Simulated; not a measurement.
## Run report: BaTiO3, geometry relaxation (part 1 of 2)

BaTiO3 (5 atoms in the cell), computed with DFT PBE, scalar-relativistic, plane waves, PAW, no spin polarisation.

The structure derives from an entry of the Crystallography Open Database. It belongs to a series of runs on one base structure; here: the database's cell, atoms relaxed. Figures and captions count atoms from 1; the log counts them from 0 in places.

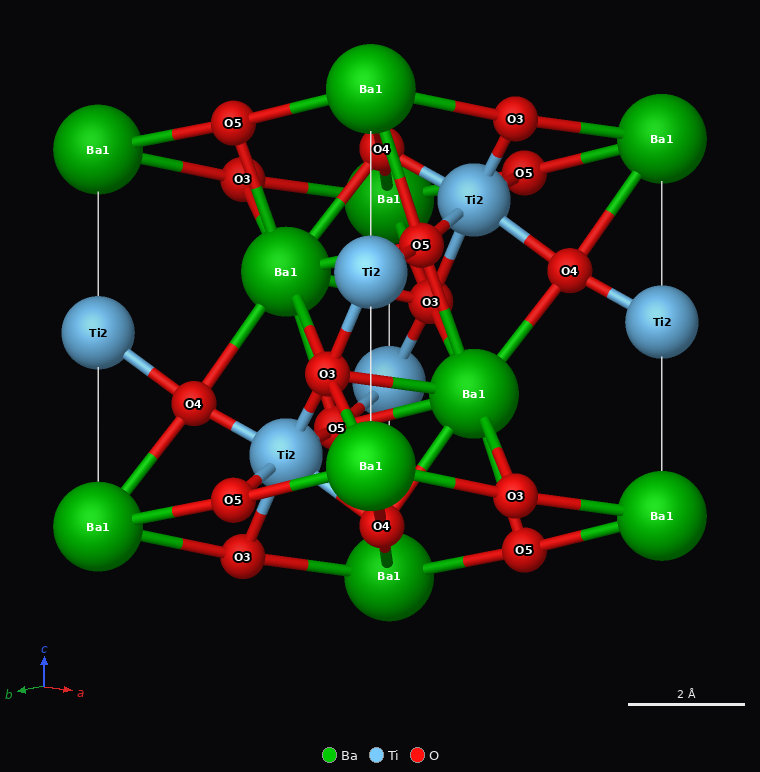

**Figure 1.** The structure as given in the input (ball-and-stick view of the cell 3 times as large as that of the calculation, set on its symmetry axes, seen at an oblique angle; atoms are numbered from 1 in the order of the input). An atom can appear more than once, as a periodic image.

The input
```yaml
crystal:
  lattice:
    - [2.8276681575, 1.6325549719, 2.317731608]
    - [-2.8276681575, 1.6325549719, 2.317731608]
    - [0.0, -3.2651099438, 2.317731608]
  atoms:
    - { symbol: Ba, position: [0.0, 0.0, 0.0] }
    - { symbol: Ti, position: [0.514, 0.514, 0.514] }
    - { symbol: O, position: [0.4916, 0.4916, 0.9815] }
    - { symbol: O, position: [0.4916, 0.9815, 0.4916] }
    - { symbol: O, position: [0.9815, 0.4916, 0.4916] }
basis:
  ecutwfc: 420
kpoints:
  mp_grid: { grid: [6, 6, 6] }
hamiltonian:
  xc: pbe
scf:
  occupations: { method: gaussian, width: 0.02 }
output:
  forces: true
  stress: true
  eigenvalues: true
  write_density: true
  write_potential: true
  elf: true
  volumetric_format: npy
relax:
  adjacent_minimum: "off"
  f_tol: 0.01
  max_steps: 40
```

Hardware: 1 thread of Arm Neoverse V1, 24 GiB of memory available, shared host.

Launch command:
```bash
dft run input.yaml --threads 1 --pin off --max-ram 2560MiB --backend cpu --events-out ev --progress --plain --runs-dir out
```

The program's output
```
Warning: output.stress: scf.convergence.dr2_threshold = 1e-7 eV (the SCF's general default) is looser than the 5e-10 eV advised for a printed stress (1e-10 eV for each atom of the cell: 5). What an SCF threshold leaves in a stress goes as its square root, and in the free energy as the threshold itself, and one threshold admits the most on a small cell: of the crystals measured, under no hybrid functional and no lock of the moments, on runs that ended without the residual-converged pass, on stresses that held no estimate of that error, the worst erred by over 100 MPa in a component at 1e-7 eV an atom and by under 5 at 1e-10. Every solve of this run answers to scf.convergence.dr2_threshold, and the tensor of one is reported: a single SCF on the reported geometry and on this run's grids (its basis.xc_grid and basis.ecutrho_ratio typed), with scf.convergence.dr2_threshold at 5e-10 eV or tighter, prints it and tightens no other solve. Else set scf.convergence.dr2_threshold to 5e-10 eV or tighter. The threshold is an SCF's pass mark: one that does not reach it within its budget of iterations ends unconverged, or closes short of it on a stop that the run arms, and scf.convergence.dr2_threshold's page says what that costs each kind of run
Engine: dft, aarch64-unknown-linux-gnu
Pseudopotentials: kind: paw
Pseudopotential: Ba, paw, valence charge 10, recommended cutoff 420 eV (normal), Ba.paw
Pseudopotential: Ti, paw, valence charge 12, recommended cutoff 420 eV (normal), Ti.paw
Pseudopotential: O, paw, valence charge 6, recommended cutoff 420 eV (normal), O.paw
Functional definition: PBE
  parameter kappa = 0.804
  parameter beta = 0.06672455060314922
  exchange = pbe_x(kappa = kappa, mu = beta*pi^2/3)
  correlation = pbe_c(beta = beta)
Crystal: 5 atoms, lattice volume = 64.196 Å³
Basis set: ecut = 420 eV, 1237 PW (Γ), exchange–correlation on 54×54×54 points (8 copies of the dense FFT grid, shifted against one another)
Bands: 25, of which v1, the nominal top of the filled ones, is band 20 counted from 1 (19 counted from 0)
Symmetry: 6 space group operations
Space group: R3m (ITA 160), of the structure as read, at distance tolerance 4.0e-5 Å
k-points: 32 of 216 (time reversal used)
Non-local potential: Ba, projectors of the file, l = 0: 3, l = 1: 2, l = 2: 2, l = 3: 2
Non-local potential: Ti, projectors of the file, l = 0: 3, l = 1: 2, l = 2: 3, l = 3: 1
Non-local potential: O, projectors of the file, l = 0: 2, l = 1: 2, l = 2: 1
PAW form: soft (Blöchl's): semilocal exchange-correlation on the pseudo side does not see the compensation charge
PAW one-centre angular grid: Ba, 194 points (default); XC on 64 Gauss nodes
PAW one-centre angular grid: Ti, 590 points (default); XC on 64 Gauss nodes
PAW one-centre angular grid: O, 110 points (default); XC on 64 Gauss nodes
Initial density: superposition of atomic densities (neutral atoms: chi_scale 0, normalization atom), corrected by the library's trained network
Initial wavefunctions: pseudopotential atomic-orbital guess
Functional: x = pbe(κ = 0.804, μ = 0.2195149727645171), c = pbe(β = 0.06672455060314922)
SCF iter   1: F=—  HF=-10159.591821 eV  |F-HF|=—  |Δ(HF+E_count)|=         —  Δρ=1.54e-3  dr2=9.14e-4  ethr=1.77e-3  ⟨swp⟩=6.6  Hψ=4080  notcnv=0
preconditioner: auto → Resta (q_TF=auto, 2.521 Å⁻¹)  ε∞=5.7  [insulator: Δε(μ)=2.390 eV  Ē_g=12.137 eV  σ=0.020 eV  W_gap=1.00  n_scr=18 (ndim 8)  ℏωp=26.2 eV  f_vac=0.000  D(μ)=0.00/eV (n_scr^D=0)  ε∞_Penn≈5.7]
SCF iter   2: F=—  HF=-10159.591582 eV  |F-HF|=—  |Δ(HF+E_count)|=   2.40e-4  Δρ=7.86e-4  dr2=2.54e-4  ethr=2.29e-6  ⟨swp⟩=2.1  Hψ=1736  notcnv=0  defer=7
SCF iter   3: F=—  HF=-10159.591751 eV  |F-HF|=—  |Δ(HF+E_count)|=   1.69e-4  Δρ=1.07e-4  dr2=1.20e-5  ethr=6.36e-7  ⟨swp⟩=2.7  Hψ=1155  notcnv=0  defer=10
iter 4 did not close the SCF: its close was put off for the readings that it lacked (scf_convergence_deferred on its scf_iter line)
SCF iter   4: F=-10159.591748 eV  HF=-10159.591749 eV  |F-HF|=9.46e-7  |Δ(HF+E_count)|=   2.12e-6  Δρ=4.43e-5  dr2=1.69e-6  ethr=3.01e-8  ⟨swp⟩=2.4  Hψ=1356  notcnv=0  defer=10
iter 5 did not close the SCF: its close was put off for the readings that it lacked (scf_convergence_deferred on its scf_iter line)
SCF iter   5: F=-10159.591749 eV  HF=-10159.591749 eV  |F-HF|=6.54e-9  |Δ(HF+E_count)|=   6.96e-8  Δρ=1.22e-5  dr2=5.74e-8  ethr=4.22e-9  ⟨swp⟩=2.6  Hψ=1334  notcnv=0  defer=10
SCF iter   6: F=-10159.591749 eV  HF=-10159.591749 eV  |F-HF|=6.73e-10  |Δ(HF+E_count)|=   2.74e-8  Δρ=1.98e-6  dr2=1.50e-9  ethr=1.43e-10  ⟨swp⟩=9.9  Hψ=6082  notcnv=0
SCF 1 converged in 6 iterations: F = -10159.591749 eV  dr2 = 1.50e-9
  greatest PAW one-centre occupation: 0.999 electrons in one spin orbital (limit 2), on the Ti atom at site 1 (counted from 0), in its partial waves of l = 0
relax step   1: F+E_penalty+E_count = -10159.59174864 eV  Δ(F+E_penalty+E_count) = +0.000e0 eV  max|allowed force component| = 1.808e-1 eV/Å  Δτ_max = 0.0000 Å  (6 SCF iters, dr2 threshold 2.50e-6 eV, accepted)
Initial density: handed on by an earlier stage of this run
Initial wavefunctions: those handed on with the density
iter 1 solved again at ethr=1.20e-5 eV; its pass at ethr=3.10e-3 eV (dr2=4.82e-3 eV) is discarded
SCF iter   1: F=—  HF=-10159.595993 eV  |F-HF|=—  |Δ(HF+E_count)|=         —  Δρ=1.90e-3  dr2=5.16e-3  ethr=1.20e-5  ⟨swp⟩=2.0  Hψ=2993  notcnv=0  defer=32
preconditioner: auto → Resta (q_TF=auto, 2.521 Å⁻¹)  ε∞=5.7  [insulator: Δε(μ)=2.425 eV  Ē_g=12.146 eV  σ=0.020 eV  W_gap=1.00  n_scr=18 (ndim 8)  ℏωp=26.2 eV  f_vac=0.000  D(μ)=0.00/eV (n_scr^D=0)  ε∞_Penn≈5.7]
SCF iter   2: F=—  HF=-10159.594861 eV  |F-HF|=—  |Δ(HF+E_count)|=   1.13e-3  Δρ=1.14e-3  dr2=1.89e-3  ethr=1.20e-5  ⟨swp⟩=1.3  Hψ=777  notcnv=0  defer=32
SCF iter   3: F=—  HF=-10159.593619 eV  |F-HF|=—  |Δ(HF+E_count)|=   1.24e-3  Δρ=1.88e-4  dr2=1.62e-5  ethr=4.72e-6  ⟨swp⟩=2.0  Hψ=1176  notcnv=0  defer=32
iter 4 did not close the SCF: its close was put off for the readings that it lacked (scf_convergence_deferred on its scf_iter line)
SCF iter   4: F=-10159.593629 eV  HF=-10159.593630 eV  |F-HF|=3.85e-7  |Δ(HF+E_count)|=   1.10e-5  Δρ=5.98e-5  dr2=1.58e-6  ethr=4.04e-8  ⟨swp⟩=2.1  Hψ=1309  notcnv=0  defer=32
iter 5 did not close the SCF: its close was put off for the readings that it lacked (scf_convergence_deferred on its scf_iter line)
SCF iter   5: F=-10159.593630 eV  HF=-10159.593630 eV  |F-HF|=3.04e-8  |Δ(HF+E_count)|=   2.10e-7  Δρ=1.39e-5  dr2=7.72e-8  ethr=3.94e-9  ⟨swp⟩=2.0  Hψ=1332  notcnv=0  defer=32
SCF iter   6: F=-10159.593630 eV  HF=-10159.593630 eV  |F-HF|=5.10e-9  |Δ(HF+E_count)|=   6.26e-8  Δρ=2.81e-6  dr2=3.85e-9  ethr=1.93e-10  ⟨swp⟩=11.9  Hψ=5922  notcnv=0
SCF 2 converged in 6 iterations: F = -10159.593630 eV  dr2 = 3.85e-9
relax step   2: F+E_penalty+E_count = -10159.59362989 eV  Δ(F+E_penalty+E_count) = -1.881e-3 eV  max|allowed force component| = 1.467e-1 eV/Å  Δτ_max = 0.0348 Å  (6 SCF iters, dr2 threshold 2.04e-6 eV, accepted)
SCF iter   1: F=—  HF=-10159.595958 eV  |F-HF|=—  |Δ(HF+E_count)|=         —  Δρ=1.87e-3  dr2=3.59e-3  ethr=6.62e-5  ⟨swp⟩=4.1  Hψ=2305  notcnv=0  defer=32
preconditioner: auto → Resta (q_TF=auto, 2.521 Å⁻¹)  ε∞=5.7  [insulator: Δε(μ)=2.421 eV  Ē_g=12.126 eV  σ=0.020 eV  W_gap=1.00  n_scr=18 (ndim 8)  ℏωp=26.2 eV  f_vac=0.000  D(μ)=0.00/eV (n_scr^D=0)  ε∞_Penn≈5.7]
SCF iter   2: F=—  HF=-10159.595109 eV  |F-HF|=—  |Δ(HF+E_count)|=   8.49e-4  Δρ=1.00e-3  dr2=1.14e-3  ethr=8.97e-6  ⟨swp⟩=1.1  Hψ=1058  notcnv=0  defer=32
SCF iter   3: F=—  HF=-10159.594209 eV  |F-HF|=—  |Δ(HF+E_count)|=   9.00e-4  Δρ=1.60e-4  dr2=1.75e-5  ethr=2.86e-6  ⟨swp⟩=2.0  Hψ=1150  notcnv=0  defer=32
iter 4 did not close the SCF: its close was put off for the readings that it lacked (scf_convergence_deferred on its scf_iter line)
SCF iter   4: F=-10159.594212 eV  HF=-10159.594211 eV  |F-HF|=2.56e-7  |Δ(HF+E_count)|=   2.30e-6  Δρ=5.01e-5  dr2=1.16e-6  ethr=4.37e-8  ⟨swp⟩=2.2  Hψ=1295  notcnv=0  defer=32
iter 5 did not close the SCF: its close was put off for the readings that it lacked (scf_convergence_deferred on its scf_iter line)
SCF iter   5: F=-10159.594212 eV  HF=-10159.594212 eV  |F-HF|=8.42e-9  |Δ(HF+E_count)|=   5.50e-7  Δρ=1.37e-5  dr2=7.84e-8  ethr=2.90e-9  ⟨swp⟩=2.1  Hψ=1366  notcnv=0  defer=32
SCF iter   6: F=-10159.594212 eV  HF=-10159.594212 eV  |F-HF|=3.01e-9  |Δ(HF+E_count)|=   3.74e-8  Δρ=3.73e-6  dr2=5.54e-9  ethr=1.96e-10  ⟨swp⟩=11.9  Hψ=5787  notcnv=0
SCF 3 converged in 6 iterations: F = -10159.594212 eV  dr2 = 5.54e-9
relax step   3: F+E_penalty+E_count = -10159.59421193 eV  Δ(F+E_penalty+E_count) = -5.820e-4 eV  max|allowed force component| = 1.219e-1 eV/Å  Δτ_max = 0.0261 Å  (6 SCF iters, dr2 threshold 1.34e-6 eV, accepted)
SCF iter   1: F=—  HF=-10159.596110 eV  |F-HF|=—  |Δ(HF+E_count)|=         —  Δρ=8.77e-4  dr2=4.17e-4  ethr=1.69e-5  ⟨swp⟩=3.0  Hψ=1990  notcnv=0  defer=32
preconditioner: auto → Resta (q_TF=auto, 2.521 Å⁻¹)  ε∞=5.7  [insulator: Δε(μ)=2.411 eV  Ē_g=12.134 eV  σ=0.020 eV  W_gap=1.00  n_scr=18 (ndim 8)  ℏωp=26.2 eV  f_vac=0.000  D(μ)=0.00/eV (n_scr^D=0)  ε∞_Penn≈5.7]
SCF iter   2: F=—  HF=-10159.595438 eV  |F-HF|=—  |Δ(HF+E_count)|=   6.72e-4  Δρ=4.44e-4  dr2=1.15e-4  ethr=1.04e-6  ⟨swp⟩=1.9  Hψ=1315  notcnv=0  defer=32
iter 3 did not close the SCF: its close was put off for the readings that it lacked (scf_convergence_deferred on its scf_iter line)
SCF iter   3: F=-10159.595408 eV  HF=-10159.595408 eV  |F-HF|=4.61e-7  |Δ(HF+E_count)|=   2.94e-5  Δρ=5.54e-5  dr2=2.31e-6  ethr=2.87e-7  ⟨swp⟩=2.0  Hψ=1150  notcnv=0  defer=32
iter 4 did not close the SCF: its close was put off for the readings that it lacked (scf_convergence_deferred on its scf_iter line)
SCF iter   4: F=-10159.595408 eV  HF=-10159.595408 eV  |F-HF|=7.60e-9  |Δ(HF+E_count)|=   2.37e-8  Δρ=1.82e-5  dr2=1.80e-7  ethr=5.76e-9  ⟨swp⟩=2.2  Hψ=1271  notcnv=0  defer=32
iter 5 did not close the SCF: its close was put off for the readings that it lacked (scf_convergence_deferred on its scf_iter line)
SCF iter   5: F=-10159.595408 eV  HF=-10159.595408 eV  |F-HF|=5.00e-10  |Δ(HF+E_count)|=   4.23e-8  Δρ=5.01e-6  dr2=1.21e-8  ethr=4.50e-10  ⟨swp⟩=2.1  Hψ=1304  notcnv=0  defer=32
SCF iter   6: F=-10159.595408 eV  HF=-10159.595408 eV  |F-HF|=2.53e-10  |Δ(HF+E_count)|=   3.70e-9  Δρ=1.52e-6  dr2=9.29e-10  ethr=3.02e-11  ⟨swp⟩=11.4  Hψ=5558  notcnv=0
SCF 4 converged in 6 iterations: F = -10159.595408 eV  dr2 = 9.29e-10
relax step   4: F+E_penalty+E_count = -10159.59540824 eV  Δ(F+E_penalty+E_count) = -1.196e-3 eV  max|allowed force component| = 4.765e-2 eV/Å  Δτ_max = 0.0069 Å  (6 SCF iters, dr2 threshold 9.77e-6 eV, accepted)
SCF iter   1: F=—  HF=-10159.595903 eV  |F-HF|=—  |Δ(HF+E_count)|=         —  Δρ=3.15e-3  dr2=6.47e-3  ethr=4.82e-5  ⟨swp⟩=3.0  Hψ=2176  notcnv=0  defer=32
preconditioner: auto → Resta (q_TF=auto, 2.521 Å⁻¹)  ε∞=5.7  [insulator: Δε(μ)=2.288 eV  Ē_g=12.095 eV  σ=0.020 eV  W_gap=1.00  n_scr=18 (ndim 8)  ℏωp=26.2 eV  f_vac=0.000  D(μ)=0.00/eV (n_scr^D=0)  ε∞_Penn≈5.7]
SCF iter   2: F=—  HF=-10159.594774 eV  |F-HF|=—  |Δ(HF+E_count)|=   1.13e-3  Δρ=1.71e-3  dr2=2.06e-3  ethr=1.62e-5  ⟨swp⟩=2.0  Hψ=1183  notcnv=0  defer=32
SCF iter   3: F=—  HF=-10159.594324 eV  |F-HF|=—  |Δ(HF+E_count)|=   4.50e-4  Δρ=1.90e-4  dr2=1.92e-5  ethr=5.16e-6  ⟨swp⟩=2.0  Hψ=1180  notcnv=0  defer=32
SCF iter   4: F=—  HF=-10159.593666 eV  |F-HF|=—  |Δ(HF+E_count)|=   6.58e-4  Δρ=6.60e-5  dr2=1.54e-6  ethr=4.80e-8  ⟨swp⟩=2.0  Hψ=1408  notcnv=0  defer=32
iter 5 did not close the SCF: its close was put off for the readings that it lacked (scf_convergence_deferred on its scf_iter line)
SCF iter   5: F=-10159.593667 eV  HF=-10159.593667 eV  |F-HF|=3.48e-8  |Δ(HF+E_count)|=   6.31e-7  Δρ=1.28e-5  dr2=9.81e-8  ethr=3.86e-9  ⟨swp⟩=2.1  Hψ=1312  notcnv=0  defer=32
SCF iter   6: F=-10159.593667 eV  HF=-10159.593667 eV  |F-HF|=1.07e-9  |Δ(HF+E_count)|=   5.28e-8  Δρ=2.69e-6  dr2=3.42e-9  ethr=2.45e-10  ⟨swp⟩=12.1  Hψ=5822  notcnv=0
SCF 5 converged in 6 iterations: F = -10159.593667 eV  dr2 = 3.42e-9
relax step   5: F+E_penalty+E_count = -10159.59366660 eV  Δ(F+E_penalty+E_count) = +1.742e-3 eV  max|allowed force component| = 1.314e-1 eV/Å  Δτ_max = 0.0213 Å  (6 SCF iters, dr2 threshold 3.47e-7 eV, rejected (line search))
SCF iter   1: F=—  HF=-10159.596997 eV  |F-HF|=—  |Δ(HF+E_count)|=         —  Δρ=2.28e-3  dr2=3.36e-3  ethr=8.75e-5  ⟨swp⟩=3.0  Hψ=1873  notcnv=0  defer=32
preconditioner: auto → Resta (q_TF=auto, 2.521 Å⁻¹)  ε∞=5.7  [insulator: Δε(μ)=2.336 eV  Ē_g=12.079 eV  σ=0.020 eV  W_gap=1.00  n_scr=18 (ndim 8)  ℏωp=26.2 eV  f_vac=0.000  D(μ)=0.00/eV (n_scr^D=0)  ε∞_Penn≈5.7]
SCF iter   2: F=—  HF=-10159.596429 eV  |F-HF|=—  |Δ(HF+E_count)|=   5.68e-4  Δρ=1.24e-3  dr2=1.08e-3  ethr=8.41e-6  ⟨swp⟩=2.0  Hψ=1183  notcnv=0  defer=32
SCF iter   3: F=—  HF=-10159.596197 eV  |F-HF|=—  |Δ(HF+E_count)|=   2.32e-4  Δρ=1.33e-4  dr2=9.77e-6  ethr=2.70e-6  ⟨swp⟩=2.0  Hψ=1170  notcnv=0  defer=32
SCF iter   4: F=—  HF=-10159.595590 eV  |F-HF|=—  |Δ(HF+E_count)|=   6.07e-4  Δρ=5.91e-5  dr2=1.62e-6  ethr=2.44e-8  ⟨swp⟩=2.0  Hψ=1409  notcnv=0  defer=32
iter 5 did not close the SCF: its close was put off for the readings that it lacked (scf_convergence_deferred on its scf_iter line)
SCF iter   5: F=-10159.595590 eV  HF=-10159.595590 eV  |F-HF|=9.46e-11  |Δ(HF+E_count)|=   2.30e-7  Δρ=1.08e-5  dr2=6.76e-8  ethr=4.06e-9  ⟨swp⟩=2.7  Hψ=1439  notcnv=0  defer=32
SCF iter   6: F=-10159.595590 eV  HF=-10159.595590 eV  |F-HF|=4.18e-10  |Δ(HF+E_count)|=   2.33e-8  Δρ=2.42e-6  dr2=3.28e-9  ethr=1.69e-10  ⟨swp⟩=12.0  Hψ=5780  notcnv=0
SCF 6 converged in 6 iterations: F = -10159.595590 eV  dr2 = 3.28e-9
relax step   6: F+E_penalty+E_count = -10159.59558993 eV  Δ(F+E_penalty+E_count) = -1.817e-4 eV  max|allowed force component| = 9.488e-3 eV/Å  Δτ_max = 0.0058 Å  (6 SCF iters, accepted)
```

The PBE relaxation behind this (5 atoms in its input) took 40 s of wall time on one thread of Arm Neoverse V1. The machine was shared with other jobs. The program was a development build.
